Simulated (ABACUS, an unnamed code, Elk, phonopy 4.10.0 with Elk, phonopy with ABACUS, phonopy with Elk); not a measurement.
The system is NaI, space group Fm-3m.

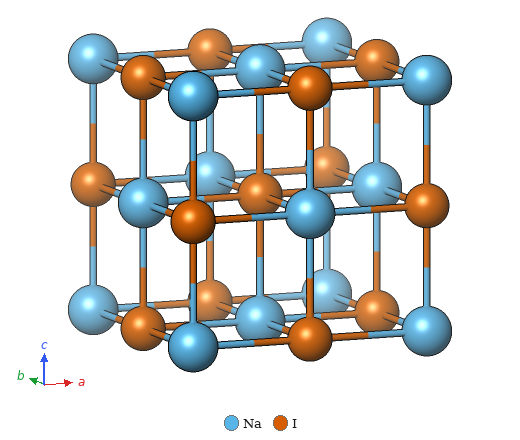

The structure (sodium blue, iodine orange). Some periodic images of atoms are drawn too.

```cif
data_structure
_symmetry_space_group_name_H-M 'P 1'
_symmetry_Int_Tables_number 1
_cell_length_a 4.6169
_cell_length_b 4.6169
_cell_length_c 4.6169
_cell_angle_alpha 60.000
_cell_angle_beta 60.000
_cell_angle_gamma 60.000
_cell_volume 69.59
loop_
_atom_site_label
_atom_site_type_symbol
_atom_site_fract_x
_atom_site_fract_y
_atom_site_fract_z
_atom_site_occupancy
Na1 Na 0.00000 0.00000 0.00000 1
I2 I 0.50000 0.50000 0.50000 1
```

Level of theory: DFT PBE, all-electron LAPW, scalar-relativistic valence, in phonopy 4.10.0 with Elk 11.2.3 (patched). Settings: rgk 7, smearing width 0.01 eV, 6×6×6 k-mesh, 1×1×1 supercell, displacement 0.03 Å, n displaced cells 4.

No LO-TO term; unit eigenvectors of the mass-weighted matrix.

What does the calculation give for the vibrational modes at Γ?

2 atoms give 6 modes, of which three are translations at zero and 3 are optical. In the optical mode the centre of mass rests, so Na takes the share M(I)/(M(Na) + M(I)) = 85 % of the kinetic energy. The highest mode in this list at Γ lies at 103.5 cm⁻¹.

The modes at Γ (shares of kinetic energy by element, %):

```
mode  frequency (cm⁻¹)  symmetry  Na %  I %
   1               0.0       T1u    15   85
   2               0.0       T1u    15   85
   3               0.0       T1u    15   85
   4             103.5       T1u    85   15
   5             103.5       T1u    85   15
   6             103.5       T1u    85   15
```

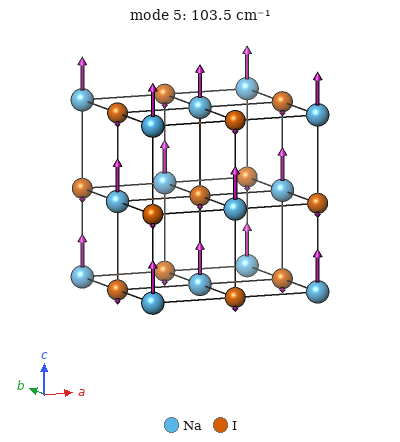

Displacement patterns of mode 5 at Γ; arrows are exaggerated.

Cost of the run (Elk, forces on displaced supercells, PBE, LAPW, NaI, 2 atoms, k-mesh 6×6×6, supercell 1×1×1): 2.1 min of wall time on 2 threads of Intel Xeon Platinum 8375C at 2.90GHz (Ice Lake), shared host.

[Host names and launcher messages were left out of these logs when they were recorded.]

[Logs are printed without paths, hosts, clocks, repeated set-up lines and the standing remarks that a program may print on its own settings, such as how far it seeks lower states.]

[Hosts, paths, dates, database ids (printed as entryN), source tags and the programs' standing remarks are cut or masked in the printed files.]
